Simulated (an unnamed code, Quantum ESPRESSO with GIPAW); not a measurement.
## Li2GeF6: NMR parameters from first principles

The task is to compute the NMR parameters of Li2GeF6 site by site.

Calculated with Quantum ESPRESSO with GIPAW 8.0dev (patched build); DFT, PBEsol, plane-wave PAW (pslibrary 1.0.0 recipes), scalar-relativistic, GIPAW; a patched development version of the program.

**1. The structure**

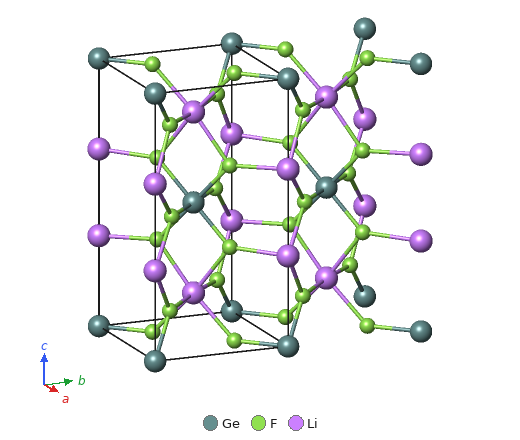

The starting structure, seen slightly off an axis (germanium teal, fluorine green, lithium purple). 1×2×1 cells are drawn. Some periodic images of atoms are drawn too.

The cell is a computed entry of the Materials Project; it need not be the form that is stable at ambient conditions.

This structure had its atoms relaxed beforehand (DFT, PBEsol, plane-wave PAW (pslibrary 1.0.0 recipes), Quantum ESPRESSO with GIPAW), starting from the database entry, since shieldings follow bond lengths closely.

**2. The SCF step**

GIPAW is a response on top of the ground state, so the wavefunctions come first. Their errors pass straight into the induced current, hence the tight threshold. No empty states are asked for: the response is solved without them. The mesh has a spacing of 0.37 Å⁻¹ at most. The PAW files were made with ld1.x from the pslibrary 1.0.0 recipes, with GIPAW reconstruction switched on (the recipe of F slightly mended, as the packaged one fails to give a sound file).

scf.in

```
&control
  calculation = 'scf'
  prefix = 'x'
  outdir = './tmp/'
  pseudo_dir = './'
/
&system
  ibrav = 0
  nat = 18
  ntyp = 3
  ecutwfc = 55
  ecutrho = 330
  nbnd = 62
/
&electrons
  conv_thr = 1.0d-10
  mixing_beta = 0.7
  electron_maxstep = 100
/
ATOMIC_SPECIES
  Ge 72.630 Ge.pbesol-dn-kjpaw_psl.1.0.0-gipaw.UPF
  F 18.998 F.pbesol-n-kjpaw_psl.1.0.0-gipaw.UPF
  Li 6.940 Li.pbesol-sl-kjpaw_psl.1.0.0-gipaw.UPF
CELL_PARAMETERS angstrom
  4.53792375 0.00000000 0.00000000
  0.00000000 4.53792375 0.00000000
  0.00000000 0.00000000 8.72328853
ATOMIC_POSITIONS crystal
  Ge 0.50000000 0.50000000 0.50000000
  Ge 0.00000000 0.00000000 0.00000000
  F 0.30793532 0.30793532 0.65259736
  F 0.19206468 0.80793532 0.15259736
  F 0.80793532 0.19206468 0.15259736
  F 0.80793532 0.19206468 0.84740264
  F 0.69206468 0.69206468 0.34740264
  F 0.30793532 0.30793532 0.34740264
  F 0.19206468 0.80793532 0.84740264
  F 0.78333387 0.21666613 0.50000000
  F 0.71666613 0.71666613 -0.00000000
  F 0.28333387 0.28333387 -0.00000000
  F 0.69206468 0.69206468 0.65259736
  F 0.21666613 0.78333387 0.50000000
  Li 0.00000000 0.00000000 0.66206481
  Li 0.50000000 0.50000000 0.16206481
  Li 0.50000000 0.50000000 0.83793519
  Li 0.00000000 0.00000000 0.33793519
K_POINTS automatic
  4 4 2 1 1 1
```

Launch:

```bash
mpirun -np 4 pw.x -nk 4 -in scf.in > scf.out
```

The program printed:

```text
using ibrav=0 with symmetry is DISCOURAGED, use correct ibrav instead

     suboptimal parallelization: some nodes have no k-points

     bravais-lattice index     =            0
     lattice parameter (alat)  =       8.5754  a.u.
     unit-cell volume          =    1212.2473 (a.u.)^3
     number of atoms/cell      =           18
     number of atomic types    =            3
     number of electrons       =       124.00
     number of Kohn-Sham states=           62
     kinetic-energy cutoff     =      55.0000  Ry
     charge density cutoff     =     330.0000  Ry
     scf convergence threshold =      1.0E-10
     mixing beta               =       0.7000
     number of iterations used =            8  plain     mixing
     Exchange-correlation= SLA-PW-PSX-PSC
                           (   1   4  10   8   0   0   0)
[...]
Ge               14.00    72.63000     Ge( 1.00)
     F                 7.00    18.99800     F ( 1.00)
     Li                3.00     6.94000     Li( 1.00)

     16 Sym. Ops., with inversion, found ( 8 have fractional translation)
[...]
number of k points=     3
[...]
Dense  grid:   122755 G-vectors     FFT dimensions: (  50,  50,  96)

     Smooth grid:    66797 G-vectors     FFT dimensions: (  48,  48,  80)

     Check: negative core charge=   -0.000003

     Initial potential from superposition of free atoms

     starting charge     123.9794, renormalised to     124.0000
     Starting wfcs are   86 randomized atomic wfcs

     Self-consistent Calculation

     iteration #  1     ecut=    55.00 Ry     beta= 0.70
     Davidson diagonalization with overlap
     ethr =  1.00E-02,  avg # of iterations =  1.0

     total energy              =   -1390.75208487 Ry
     estimated scf accuracy    <       1.87780839 Ry

     iteration #  2     ecut=    55.00 Ry     beta= 0.70
     Davidson diagonalization with overlap
     ethr =  1.51E-03,  avg # of iterations =  3.3

     total energy              =   -1391.34364208 Ry
     estimated scf accuracy    <       1.50792578 Ry

     iteration #  3     ecut=    55.00 Ry     beta= 0.70
     Davidson diagonalization with overlap
     ethr =  1.22E-03,  avg # of iterations =  3.0

     total energy              =   -1391.63689034 Ry
     estimated scf accuracy    <       0.00777719 Ry

[...]
total energy              =   -1391.64365711 Ry
[...]
iteration # 11     ecut=    55.00 Ry     beta= 0.70
     Davidson diagonalization with overlap
     ethr =  6.85E-12,  avg # of iterations =  3.3

     total energy              =   -1391.64365711 Ry
     estimated scf accuracy    <          3.5E-10 Ry

     iteration # 12     ecut=    55.00 Ry     beta= 0.70
     Davidson diagonalization with overlap
     ethr =  2.79E-13,  avg # of iterations =  4.3

     End of self-consistent calculation
     [one-electron energies left out]

!    total energy              =   -1391.64365711 Ry
     total all-electron energy =    -10841.651504 Ry
     estimated scf accuracy    <          1.2E-11 Ry

     The total energy is the sum of the following terms:
     one-electron contribution =    -630.82654304 Ry
     hartree contribution      =     387.63632842 Ry
     xc contribution           =    -206.02217128 Ry
     ewald contribution        =    -586.11448908 Ry
     one-center paw contrib.   =    -356.31678213 Ry

     convergence has been achieved in  12 iterations
[...]
JOB DONE.
```

Wall time 31 s (4 MPI ranks of Arm Neoverse V1, shared host); peak memory 0.96 GiB; 2.1 min of CPU time.

It converged in 12 cycles to an estimated accuracy of 1e-11 Ry, on 3 irreducible k-points.

**3. Shieldings**

The job finds the current that a weak uniform field induces (applied as a long wave, q_gipaw) and the field that this current makes at each nucleus. On atoms with p or d valence electrons much of the paramagnetic part arises close to the nucleus, where the PAW partial waves rebuild the true states. pawproj makes the reconstruction use the PAW data sets' own projectors.

nmr.in

```
&inputgipaw
  job = 'nmr'
  prefix = 'x'
  tmp_dir = './tmp/'
  restart_mode = 'from_scratch'
  verbosity = 'low'
  q_gipaw = 0.01
  spline_ps = .true.
  conv_threshold = 1.0d-11
  use_nmr_macroscopic_shape = .false.
  pawproj(1) = .true.
  pawproj(2) = .true.
  pawproj(3) = .true.
/
```

Launch:

```bash
mpirun -np 4 gipaw.x -in nmr.in > nmr.out
```

The program printed:

```text
[banner, memory and clock lines left out]
[a note of our patched build left out]

     Parallelizing q-star over 1 images

     IMPORTANT: XC functional enforced from input :
     Exchange-correlation= PBESOL
                           (   1   4  10   8   0   0   0)
     Any further DFT definition will be discarded
     Please, verify this is what you really want

     Check: negative core charge=   -0.000003
[...]
alpha_pv=     80.3398 eV

     spline_ps is .false., expect some extrapolation errors

     q-space interpolation up to    66.00 Rydberg

     GIPAW job: nmr
     NMR macroscopic correction: no
[...]
Computing the magnetic susceptibility     isolve=0    ethr=  0.1000E-10
     Starting from scratch
     k-point #    1 of     3      pool #  1    cpu time:       1.4
[...]
End of magnetic susceptibility calculation

     f-sum rule (1st term):
           -87.8518          0.0000          0.0000
             0.0000        -87.8518          0.0000
             0.0000          0.0000        -87.9098

     f-sum rule (2nd term):
            -4.3617          0.0000          0.0000
             0.0000         -4.3617          0.0000
             0.0000          0.0000         -4.3021

     f-sum rule (should be   -92.1838):
           -92.2135          0.0000          0.0000
             0.0000        -92.2135          0.0000
             0.0000          0.0000        -92.2119

[... susceptibilities left out ...]
     Contributions to the NMR chemical shifts: -------------------------------

     Macroscopic shape contribution in ppm:                    0.00
             0.0000          0.0000          0.0000
             0.0000          0.0000          0.0000
             0.0000          0.0000          0.0000

     Core contribution in ppm:

     Atom  1  Ge  pos: (  0.500000  0.500000  0.961154)  core sigma:        2450.56
     Atom  2  Ge  pos: (  0.000000  0.000000  0.000000)  core sigma:        2450.56
     Atom  3  F   pos: (  0.307935  0.307935  1.254493)  core sigma:         305.83
     Atom  4  F   pos: (  0.192065  0.807935  0.293339)  core sigma:         305.83
     Atom  5  F   pos: (  0.807935  0.192065  0.293339)  core sigma:         305.83
     Atom  6  F   pos: (  0.807935  0.192065  1.628969)  core sigma:         305.83
     Atom  7  F   pos: (  0.692065  0.692065  0.667815)  core sigma:         305.83
     Atom  8  F   pos: (  0.307935  0.307935  0.667815)  core sigma:         305.83
     Atom  9  F   pos: (  0.192065  0.807935  1.628969)  core sigma:         305.83
     Atom 10  F   pos: (  0.783334  0.216666  0.961154)  core sigma:         305.83
     Atom 11  F   pos: (  0.716666  0.716666  0.000000)  core sigma:         305.83
     Atom 12  F   pos: (  0.283334  0.283334  0.000000)  core sigma:         305.83
     Atom 13  F   pos: (  0.692065  0.692065  1.254493)  core sigma:         305.83
     Atom 14  F   pos: (  0.216666  0.783334  0.961154)  core sigma:         305.83
     Atom 15  Li  pos: (  0.000000  0.000000  1.272693)  core sigma:           0.00
     Atom 16  Li  pos: (  0.500000  0.500000  0.311539)  core sigma:           0.00
     Atom 17  Li  pos: (  0.500000  0.500000  1.610770)  core sigma:           0.00
     Atom 18  Li  pos: (  0.000000  0.000000  0.649616)  core sigma:           0.00

     Bare contribution in ppm:

     Atom  1  Ge  pos: (  0.500000  0.500000  0.961154)  bare sigma:          26.19
[...]
Atom  2  Ge  pos: (  0.000000  0.000000  0.000000)  bare sigma:          26.19
[...]
Atom  3  F   pos: (  0.307935  0.307935  1.254493)  bare sigma:          82.16
[...]
Atom  4  F   pos: (  0.192065  0.807935  0.293339)  bare sigma:          82.16
[...]
Atom  5  F   pos: (  0.807935  0.192065  0.293339)  bare sigma:          82.16
[...]
Atom  6  F   pos: (  0.807935  0.192065  1.628969)  bare sigma:          82.16
[...]
Atom  7  F   pos: (  0.692065  0.692065  0.667815)  bare sigma:          82.16
[...]
Atom  8  F   pos: (  0.307935  0.307935  0.667815)  bare sigma:          82.16
[...]
Atom  9  F   pos: (  0.192065  0.807935  1.628969)  bare sigma:          82.16
[...]
Atom 10  F   pos: (  0.783334  0.216666  0.961154)  bare sigma:          82.76
[...]
Atom 11  F   pos: (  0.716666  0.716666  0.000000)  bare sigma:          82.76
[...]
Atom 12  F   pos: (  0.283334  0.283334  0.000000)  bare sigma:          82.76
[...]
Atom 13  F   pos: (  0.692065  0.692065  1.254493)  bare sigma:          82.16
[...]
Atom 14  F   pos: (  0.216666  0.783334  0.961154)  bare sigma:          82.76
[...]
Atom 15  Li  pos: (  0.000000  0.000000  1.272693)  bare sigma:          11.53
[...]
Atom 16  Li  pos: (  0.500000  0.500000  0.311539)  bare sigma:          11.53
[...]
Atom 17  Li  pos: (  0.500000  0.500000  1.610770)  bare sigma:          11.53
[...]
Atom 18  Li  pos: (  0.000000  0.000000  0.649616)  bare sigma:          11.53
[...]
Atom  7  F   pos: (  0.692065  0.692065  0.667815)  para_oo sigma:          -1.14
[...]
Atom  8  F   pos: (  0.307935  0.307935  0.667815)  para_oo sigma:          -1.14
[...]
Atom  9  F   pos: (  0.192065  0.807935  1.628969)  para_oo sigma:          -1.14
[...]
Atom 10  F   pos: (  0.783334  0.216666  0.961154)  para_oo sigma:          -1.09
[...]
Atom 11  F   pos: (  0.716666  0.716666  0.000000)  para_oo sigma:          -1.09
[...]
Atom 12  F   pos: (  0.283334  0.283334  0.000000)  para_oo sigma:          -1.09
[...]
Atom 13  F   pos: (  0.692065  0.692065  1.254493)  para_oo sigma:          -1.14
[...]
Atom 14  F   pos: (  0.216666  0.783334  0.961154)  para_oo sigma:          -1.09
[...]
Atom 15  Li  pos: (  0.000000  0.000000  1.272693)  para_oo sigma:          -0.01
[...]
Atom 16  Li  pos: (  0.500000  0.500000  0.311539)  para_oo sigma:          -0.01
[...]
Atom 17  Li  pos: (  0.500000  0.500000  1.610770)  para_oo sigma:          -0.01
[...]
Atom 18  Li  pos: (  0.000000  0.000000  0.649616)  para_oo sigma:          -0.01
[...]
Paramagnetic US L_R Q_R contribution in ppm:

     Atom  1  Ge  pos: (  0.500000  0.500000  0.961154)  para_lq sigma:       -1207.46
[...]
Atom  2  Ge  pos: (  0.000000  0.000000  0.000000)  para_lq sigma:       -1207.46
[...]
Atom  3  F   pos: (  0.307935  0.307935  1.254493)  para_lq sigma:        -321.40
[...]
Atom  4  F   pos: (  0.192065  0.807935  0.293339)  para_lq sigma:        -321.40
[...]
Atom  5  F   pos: (  0.807935  0.192065  0.293339)  para_lq sigma:        -321.40
[...]
Atom  6  F   pos: (  0.807935  0.192065  1.628969)  para_lq sigma:        -321.40
[...]
Atom  7  F   pos: (  0.692065  0.692065  0.667815)  para_lq sigma:        -321.40
[...]
Atom  8  F   pos: (  0.307935  0.307935  0.667815)  para_lq sigma:        -321.40
[...]
Atom  9  F   pos: (  0.192065  0.807935  1.628969)  para_lq sigma:        -321.40
[...]
Atom 10  F   pos: (  0.783334  0.216666  0.961154)  para_lq sigma:        -320.25
[...]
Atom 11  F   pos: (  0.716666  0.716666  0.000000)  para_lq sigma:        -320.25
[...]
Atom 12  F   pos: (  0.283334  0.283334  0.000000)  para_lq sigma:        -320.25
[...]
Atom 13  F   pos: (  0.692065  0.692065  1.254493)  para_lq sigma:        -321.40
[...]
Atom 14  F   pos: (  0.216666  0.783334  0.961154)  para_lq sigma:        -320.25
[...]
Atom 15  Li  pos: (  0.000000  0.000000  1.272693)  para_lq sigma:          -0.18
[...]
Atom 16  Li  pos: (  0.500000  0.500000  0.311539)  para_lq sigma:          -0.18
[...]
Atom 17  Li  pos: (  0.500000  0.500000  1.610770)  para_lq sigma:          -0.18
[...]
Atom 18  Li  pos: (  0.000000  0.000000  0.649616)  para_lq sigma:          -0.18
[...]
Total NMR chemical shifts in ppm: ---------------------------------------
     (adopting the Simpson convention for anisotropy and asymmetry)-----------

     Atom  1  Ge  pos: (  0.500000  0.500000  0.961154)  Total sigma:        1550.43
          1543.6520         -3.7246         -0.0000
            -3.7246       1543.6520          0.0000
            -0.0000          0.0000       1563.9942

     Ge      1    anisotropy:     20.34    eta:    0.5493
[...]
Atom  2  Ge  pos: (  0.000000  0.000000  0.000000)  Total sigma:        1550.43
[... its tensor is left out ...]
     Atom  3  F   pos: (  0.307935  0.307935  1.254493)  Total sigma:         251.48
           235.6359         39.0501        -54.7171
            39.0501        235.6359        -54.7171
           -56.4754        -56.4754        283.1656

     F       3    anisotropy:    159.28    eta:    0.0339
[...]
Atom  4  F   pos: (  0.192065  0.807935  0.293339)  Total sigma:         251.48
[... its tensor is left out ...]
     Atom  5  F   pos: (  0.807935  0.192065  0.293339)  Total sigma:         251.48
[... its tensor is left out ...]
     Atom  6  F   pos: (  0.807935  0.192065  1.628969)  Total sigma:         251.48
[... its tensor is left out ...]
     Atom  7  F   pos: (  0.692065  0.692065  0.667815)  Total sigma:         251.48
[... its tensor is left out ...]
     Atom  8  F   pos: (  0.307935  0.307935  0.667815)  Total sigma:         251.48
[... its tensor is left out ...]
     Atom  9  F   pos: (  0.192065  0.807935  1.628969)  Total sigma:         251.48
[... its tensor is left out ...]
     Atom 10  F   pos: (  0.783334  0.216666  0.961154)  Total sigma:         254.54
           279.8331        -80.5128         -0.0000
           -80.5128        279.8331          0.0000
             0.0000         -0.0000        203.9535

     F      10    anisotropy:    158.71    eta:    0.0438
[...]
Atom 11  F   pos: (  0.716666  0.716666  0.000000)  Total sigma:         254.54
[... its tensor is left out ...]
     Atom 12  F   pos: (  0.283334  0.283334  0.000000)  Total sigma:         254.54
[... its tensor is left out ...]
     Atom 13  F   pos: (  0.692065  0.692065  1.254493)  Total sigma:         251.48
[... its tensor is left out ...]
     Atom 14  F   pos: (  0.216666  0.783334  0.961154)  Total sigma:         254.54
[... its tensor is left out ...]
     Atom 15  Li  pos: (  0.000000  0.000000  1.272693)  Total sigma:          80.29
            79.5145          0.9329          0.0000
             0.9329         79.5145          0.0000
            -0.0000         -0.0000         81.8555

     Li     15    anisotropy:     -2.57    eta:    0.8219
[...]
Atom 16  Li  pos: (  0.500000  0.500000  0.311539)  Total sigma:          80.29
[... its tensor is left out ...]
     Atom 17  Li  pos: (  0.500000  0.500000  1.610770)  Total sigma:          80.29
[... its tensor is left out ...]
     Atom 18  Li  pos: (  0.000000  0.000000  0.649616)  Total sigma:          80.29
[... its tensor is left out ...]
```

The job ended after 6.4 min (4 MPI ranks; peak memory 0.64 GiB).

The f-sum rule is met to 0.030 of 92.2 (0.03 %). Converged shieldings require that this miss be small, but a small miss does not prove them.

From the symmetric part of each tensor, with principal values σ11 ≤ σ22 ≤ σ33: σ_iso is their mean, the span is σ33 − σ11 and the skew 3(σ_iso − σ22)/span. (gipaw.x prints an anisotropy in another convention.)

```
site  atom no.  atoms in cell  σ_iso (ppm)  span (ppm)   skew
  Ge         1              2         1550          24   0.38
F(1)         3              8        251.5       161.1   0.96
F(2)        10              4        254.5       161.0   0.94
  Li        15              4        80.29        3.27  -0.14
```

The macroscopic shape term is switched off. For a spherical sample the valence susceptibility of this run would add about 8 ppm to every site, a rough estimate, since the susceptibility converges slowly and lacks part of the PAW terms. Differences within the crystal don't depend on it, but shieldings of different compounds can't be compared to better than a few ppm without it.

In this run the largest span is that of F(1) (site symmetry m), with principal values 196.6, 200.2 and 357.7 ppm.

(Part 1 of 2 ends here.)

[Banner, clock, file and message-heading lines were taken out of the pw.x and gipaw.x logs.]

[Logs are printed without paths, hosts, clocks, repeated set-up lines and the standing remarks that a program may print on its own settings, such as how far it seeks lower states.]

[Hosts, paths, dates, database ids (printed as entryN), source tags and the programs' standing remarks are cut or masked in the printed files.]

[Where no reference line passes its bar on scatter, no shift is given, so a measured shift of this compound may stand uncompared.]
